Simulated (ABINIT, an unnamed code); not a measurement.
# RbCl (Fm-3m): third-order response, part 3 of 3

Wanted: vibrational spectra of RbCl (Fm-3m) from linear and non-linear response.

ABINIT 10.8.3; DFT LDA, scalar-relativistic, plane waves, PseudoDojo norm-conserving pseudopotentials.

So far. Step 5 (Zone-centre response): The acoustic modes at Γ come out as far as 0.4 cm⁻¹ from zero, where they should vanish, a small numerical error; the Born charges miss their sum rule by 9.5e-4 e, which is good. Step 6 (Modes with the sum rule): The rule moves no optical mode by more than 0.1 cm⁻¹.

The database entry behind the starting cell differs from later determinations by our own check (about 0.5 % short), so it need not match the best structure at ambient conditions.

## 8. Cross-check with the unnamed code

The same cell, potentials and cutoff go through another code, on another k mesh. Its k mesh is centred on Γ.

This step: DFT LDA, scalar-relativistic, plane waves, PseudoDojo norm-conserving pseudopotentials (unnamed code).

input.yaml

```yaml
crystal:
  lattice:
    - [0.0, 3.188978174, 3.188978174]
    - [3.188978174, 0.0, 3.188978174]
    - [3.188978174, 3.188978174, 0.0]
  atoms:
    - { symbol: Rb, position: [0.0, 0.0, 0.0] }
    - { symbol: Cl, position: [0.5, 0.5, 0.5] }
kpoints:
  mp_grid: { grid: [6, 6, 6] }
hamiltonian:
  xc: lda
  pseudopotentials: { kind: nc, accuracy: standard }
scf:
  occupations: { method: fixed }
output:
  eigenvalues: true
basis:
  ecutwfc: 653.073
phonons:
  method: dfpt
  dielectric: true
  rigid_motions: translations
  raman: true
```

On the command line:

```sh
dft run input.yaml --threads 2 --pin off --max-ram 4096MiB --backend cpu --events-out ev --progress --plain --runs-dir out
```

The log of the run:

```text
Warning: basis.ecutwfc = 653.073 eV is below the records' recommended 761.918815 eV, and the density's cutoff is lower with it unless basis.ecutrho_ratio is high enough to keep the records' density cutoff: compare with a run at a higher cutoff
Engine: dft, aarch64-unknown-linux-gnu
Pseudopotentials: kind: nc
Pseudopotential: Rb, nc, valence charge 9, recommended cutoff 571.439111 eV (normal), Rb.nc.paw (PseudoDojo's, or run here from an input of PseudoDojo's; its table is named by hamiltonian.pseudopotentials.accuracy)
Pseudopotential: Cl, nc, valence charge 7, recommended cutoff 761.918815 eV (normal), Cl.nc.paw (PseudoDojo's, or run here from an input of PseudoDojo's; its table is named by hamiltonian.pseudopotentials.accuracy)
Functional definition: SPW92
  exchange = slater_x
  correlation = pw_c
Crystal: 2 atoms, lattice volume = 64.861 Å³
Basis set: ecut = 653.073 eV, 2445 PW (Γ), exchange–correlation on 80×80×80 points (8 copies of the dense FFT grid, shifted against one another)
Bands: 12, of which v1, the nominal top of the filled ones, is band 8 counted from 1 (7 counted from 0)
Symmetry: 48 space group operations
k-points: 30 of 216 (irreducible under 8 space group operations, time reversal used)
Non-local potential: Rb, projectors of the file, l = 0: 2, l = 1: 2, l = 2: 2
Non-local potential: Cl, projectors of the file, l = 0: 2, l = 1: 2, l = 2: 2
Initial density: superposition of atomic densities (chi_scale 0.1, normalization cell, long waves kept (reshape's long-wave potential 0.00 eV rms))
Initial wavefunctions: pseudopotential atomic-orbital guess
Functional: x = slater, c = lda
SCF iter   1: F=—  HF=-1188.617316 eV  |F-HF|=—  |Δ(HF+E_count)|=         —  Δρ=4.04e-2  dr2=1.86e0  ethr=3.10e-3  ⟨swp⟩=5.2  Hψ=2115  notcnv=0  defer=32
preconditioner: auto → none  [insulator: Δε(μ)=3.696 eV  Ē_g=13.573 eV  n_scr=14 (ndim 8)  ℏωp=17.3 eV  f_vac=0.000  ε∞_Penn≈2.6]
SCF iter   2: F=—  HF=-1187.877760 eV  |F-HF|=—  |Δ(HF+E_count)|=   7.40e-1  Δρ=1.12e-2  dr2=1.28e-1  ethr=3.10e-3  ⟨swp⟩=3.0  Hψ=1053  notcnv=0  defer=40
SCF iter   3: F=—  HF=-1187.843308 eV  |F-HF|=—  |Δ(HF+E_count)|=   3.45e-2  Δρ=3.71e-3  dr2=1.17e-2  ethr=8.00e-4  ⟨swp⟩=2.0  Hψ=544  notcnv=0  defer=58
SCF iter   4: F=—  HF=-1187.842561 eV  |F-HF|=—  |Δ(HF+E_count)|=   7.47e-4  Δρ=1.00e-3  dr2=7.38e-4  ethr=7.30e-5  ⟨swp⟩=2.3  Hψ=647  notcnv=0  defer=58
SCF iter   5: F=—  HF=-1187.842707 eV  |F-HF|=—  |Δ(HF+E_count)|=   1.46e-4  Δρ=7.31e-5  dr2=3.40e-6  ethr=4.61e-6  ⟨swp⟩=2.8  Hψ=629  notcnv=0  defer=58
SCF iter   6: F=—  HF=-1187.842707 eV  |F-HF|=—  |Δ(HF+E_count)|=   8.24e-7  Δρ=1.03e-5  dr2=3.22e-8  ethr=2.13e-8  ⟨swp⟩=2.5  Hψ=579  notcnv=0  defer=45
SCF iter   7: F=—  HF=-1187.842708 eV  |F-HF|=—  |Δ(HF+E_count)|=   1.68e-7  Δρ=1.14e-6  dr2=7.94e-10  ethr=2.01e-10  ⟨swp⟩=2.8  Hψ=601  notcnv=0  defer=18
SCF iter   8: F=-1187.842708 eV  HF=-1187.842708 eV  |F-HF|=8.41e-12  |Δ(HF+E_count)|=  2.76e-10  Δρ=1.87e-7  dr2=1.29e-11  ethr=1.00e-12  ⟨swp⟩=10.7  Hψ=2855  notcnv=0
SCF 1 converged in 8 iterations: F = -1187.842708 eV  dr2 = 1.29e-11
NSCF: frozen V_eff on 2 k-points
DFPT response loops at Γ: preconditioner auto → none (the input reference at scf.mixing.eps_inf says where Resta's filter doesn't serve); β = 0.50; Broyden in place of MSR1
── the response to a field inside a basis, on 6×6×6 k-points: an SCF that follows is theirs, and a resumed run solves both again ──
Bands: 9, of which v1, the nominal top of the filled ones, is band 8 counted from 1 (7 counted from 0)
k-points: 28 of 216 (irreducible under 12 space group operations)
Initial density: handed on by an earlier stage of this run
Initial wavefunctions: pseudopotential atomic-orbital guess (no wavefunctions were taken with the density)
Eigensolver: Dense (28 Hₖ)
SCF iter   1: F=—  HF=-1187.843187 eV  |F-HF|=—  |Δ(HF+E_count)|=         —  Δρ=2.17e-4  dr2=2.92e-6  ethr=1.00e-1
preconditioner: auto → none  [insulator: Δε(μ)=5.072 eV  Ē_g=12.032 eV  n_scr=14 (ndim 8)  ℏωp=17.3 eV  f_vac=0.059  ε∞_Penn≈3.1]
SCF iter   2: F=—  HF=-1187.843190 eV  |F-HF|=—  |Δ(HF+E_count)|=   2.08e-6  Δρ=1.08e-4  dr2=7.15e-7  ethr=1.82e-8
SCF iter   3: F=—  HF=-1187.843190 eV  |F-HF|=—  |Δ(HF+E_count)|=   7.48e-7  Δρ=9.44e-6  dr2=7.19e-8  ethr=4.47e-9
SCF iter   4: F=-1187.843190 eV  HF=-1187.843190 eV  |F-HF|=5.46e-12  |Δ(HF+E_count)|=   2.43e-8  Δρ=5.12e-7  dr2=4.92e-11  ethr=4.49e-10
SCF 1 converged in 4 iterations: F = -1187.843190 eV  dr2 = 4.92e-11
DFPT response loops at Γ: mixed as the last ones told, above
DFPT response loops at Γ: mixed as the last ones told, above
DFPT response loops at Γ: mixed as the last ones told, above
SCF converged after 8 iterations
Free energy (F): -1187.842708 eV
Harris-Foulkes:  -1187.842708 eV  (|F-HF|=8.41e-12)
Internal energy: -1187.842708 eV  (E = F + TS)
E sigma→0 (E₀):  -1187.842708 eV
Fermi energy:    1.445368 eV
--- Per-component energies (eV) ---
  E_band       = -97.419604
  E_kinetic    = 350.937389
  E_local      = -626.244593  (includes V_loc(G=0)·N_el)
  E_nonlocal   = 28.966733
  E_hartree    = 200.172263
  E_xc         = -313.837761
  E_vxc        = -251.423605  (∫ρ·V_xc dr)
  E_ewald      = -827.836739
  E_smearing   = -0.000000  (= −TS)
  E_closure    = -0.000000  (closes the sum)
  Σ components = -1187.842708   (vs F -1187.842708, Δ=0.00e0)
--- Band table (eV; the first three rows and the last of 30) ---
  k-point 0: bands = [... 4 lower, -6.2609, 1.4454, 1.4454, 1.4454, 6.2925, 9.1900, 9.1900, 9.1900]
  k-point 1: bands = [... 4 lower, -6.2470, 1.1131, 1.3240, 1.3240, 6.9989, 9.0006, 9.5731, 9.5731]
  k-point 2: bands = [... 4 lower, -6.2200, 0.5815, 1.0984, 1.0984, 8.4160, 9.0720, 10.6429, 10.6429]
  k-point 29: bands = [... 4 lower, -6.2805, 0.9913, 1.1566, 1.2637, 8.0025, 9.9027, 10.3769, 11.4472]
--- Phonons (Γ-DFPT): 2 representative perturbations + reference, on 30 of 216 k-points (Σ response iterations 6) ---
  k mesh reduced under 8 symmetry operations, with k and −k counted as one. Each operation leaves every solved perturbation unchanged. A smaller set is not considered because the run solves the response to a homogeneous field
  ASR residual: 4.743e-4 → 0.000e0 eV/Å²; symmetrization residual: 2.061e-6 eV/Å²
  ASR residual per site (eV/Å²): 2.76e-5 4.74e-4
  Γ frequencies (cm⁻¹): 0.00 0.00 0.00 131.90 131.90 131.90
  ε∞ (high-frequency dielectric tensor):
        2.519591    -0.000000    -0.000000
        0.000000     2.519591    -0.000000
        0.000000    -0.000000     2.519591
  ε⁰ (static dielectric tensor: ions relaxed, cell fixed):
        4.853174    -0.000000    -0.000000
        0.000000     4.853174    -0.000000
       -0.000000    -0.000000     4.853174
  ε⁰ − ε∞ (ionic part):
        2.333584    -0.000000    -0.000000
       -0.000000     2.333584    -0.000000
       -0.000000    -0.000000     2.333584
  softest optical mode at Γ: 131.90 cm⁻¹; the repairs (sum rule, projections) moved no ω² at Γ by more than (1.93 cm⁻¹)²
  Born effective charges Z* (e; rows j = field, columns β = displacement):
    site 0:
         1.15802    0.00000   -0.00000
        -0.00000    1.15802   -0.00000
        -0.00000   -0.00000    1.15802
    site 1:
        -1.15802   -0.00000    0.00000
         0.00000   -1.15802    0.00000
         0.00000    0.00000   -1.15802
  Z* charge neutrality: 8.932e-6 e pre-enforcement
  k-mesh period / interband length: 27.1 Å / 1.26 Å = 21.48 at k = (0.0000, 0.0000, 0.0000), direct gap 4.847 eV — 14 or more, which is no proof of convergence
  Raman tensors (in the event stream and the table raman_tensors.tsv): an entry may err by 6.0e-4 Å², one of the second-order susceptibility by 1.5e-20 pm/V (basis, points and sum rule); their sum over the sites missed zero by 3.212e-21 Å² ahead of its enforcement
  optical modes at Γ without the LO–TO term, one row a degenerate level:
      ω (cm⁻¹)  modes    IR ((D/Å)²/amu)  static Raman (Å⁴/amu)  depolarisation
        131.90      3             3.7042                 0.0000               —
  optical modes at Γ + LO–TO along q̂ = [1.0000, 0.0000, 0.0000]:
      ω (cm⁻¹)  modes    IR ((D/Å)²/amu)  static Raman (Å⁴/amu)  depolarisation
        131.90      2             2.4694                 0.0000               —
        183.07      1             1.2347                 0.0000               —
  optical modes at Γ + LO–TO along q̂ = [0.0000, 1.0000, 0.0000]:
      ω (cm⁻¹)  modes    IR ((D/Å)²/amu)  static Raman (Å⁴/amu)  depolarisation
        131.90      2             2.4694                 0.0000               —
        183.07      1             1.2347                 0.0000               —
  optical modes at Γ + LO–TO along q̂ = [0.0000, 0.0000, 1.0000]:
      ω (cm⁻¹)  modes    IR ((D/Å)²/amu)  static Raman (Å⁴/amu)  depolarisation
        131.90      2             2.4694                 0.0000               —
        183.07      1             1.2347                 0.0000               —
```

Run time: 2.5 min. Hardware: 2 threads of Arm Neoverse N1, shared host; peak memory 0.59 GiB.

This step gave:

```yaml
sum_rule_residual_before_enforcement: 4.74e-4 eV/Å²
miss_of_the_charge_sum_rule: 8.93e-6 e
mean_high_frequency_dielectric_constant: 2.520
mean_static_dielectric_constant: 4.853
```

Transverse modes. Lines of the infrared spectrum (strongest = 100):

```tsv
position (cm⁻¹)	label	IR intensity ((D/Å)²/amu), degenerate modes summed, relative
132	T1u	100
```

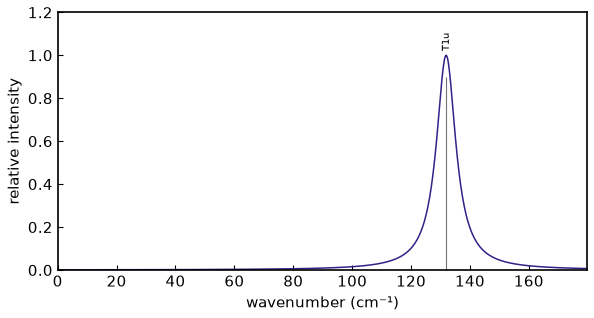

The infrared spectrum, broadened with Lorentzians of width 8 cm⁻¹; bars mark the lines.

## 9. The two compared: ABINIT PseudoDojo and the unnamed code, PseudoDojo

Numbers from this step:

```
root-mean-square difference : 0.02 cm⁻¹
largest difference          : 0.02 cm⁻¹
```

Frequencies side by side, by row:

```tsv
q (reciprocal lattice)	mode	ABINIT PseudoDojo (cm⁻¹)	unnamed code, PseudoDojo (cm⁻¹)
0 0 0	1	0	0
0 0 0	2	0	0
0 0 0	3	0	0
0 0 0	4	131.9	131.9
0 0 0	5	131.9	131.9
0 0 0	6	131.9	131.9
```

The two runs side by side. Further quantities:

```tsv
quantity	ABINIT PseudoDojo	unnamed code, PseudoDojo
mean ε∞	2.518	2.52
largest Born charge in size (e; the first before, the second after the charge sum rule)	1.158	1.158
summed IR intensity ((D/Å)²/amu)	3.704	3.704
summed Raman activity (Å⁴/amu)	0	0
```

At the zone centre the largest difference (acoustic modes at Γ apart) is 0.02 % of the highest mode.

## 10. Outcome

```json
{
  "space group after relaxation": "Fm-3m",
  "volume per atom": "32.4 Å³",
  "highest optical zone-centre mode (no LO-TO term)": "131.9 cm⁻¹",
  "highest mode moved by the LO-TO term": "183.1 cm⁻¹",
  "mean high-frequency dielectric constant": "2.52",
  "largest Born charge in size (third of the trace)": "1.16 e",
  "mean static dielectric constant": "4.85",
  "imaginary optical modes at the zone centre (no q mesh in this session)": "none",
  "largest difference from the unnamed code, PseudoDojo": "0.02 cm⁻¹"
}
```

What this shows: No mode is Raman active in this structure; the strongest infrared line lies at 132 cm⁻¹. At the LDA level the optical modes of RbCl (Fm-3m) at the zone centre (no LO-TO term) lie at 132 cm⁻¹. Along the directions run, the highest mode that the macroscopic field moves lies at 183 cm⁻¹. Lattice motion raises the mean dielectric constant from 2.518 to 4.851. The Born charge of Rb is 1.158 e against a formal charge of +1, somewhat above it. The Lyddane-Sachs-Teller relation holds: (ωLO/ωTO)² is 1.93 and ε₀/ε∞ is 1.93. ABINIT PseudoDojo and the unnamed code, PseudoDojo agree to 0.02 cm⁻¹ (0.02 % of the highest mode compared) on all solved modes but the acoustic ones at Γ, without the LO-TO term. These are harmonic frequencies at zero temperature: anharmonic shifts and linewidths and thermal expansion are left out. The unnamed code warns that the cutoff lies 14 % under the one recommended for these files; agreement at one cutoff is not convergence.

[Host names and launcher messages were left out of these logs when they were recorded.]

[Logs are printed without paths, hosts, clocks, repeated set-up lines and the standing remarks that a program may print on its own settings, such as how far it seeks lower states.]

[Hosts, paths, dates, database ids (printed as entryN), source tags and the programs' standing remarks are cut or masked in the printed files.]
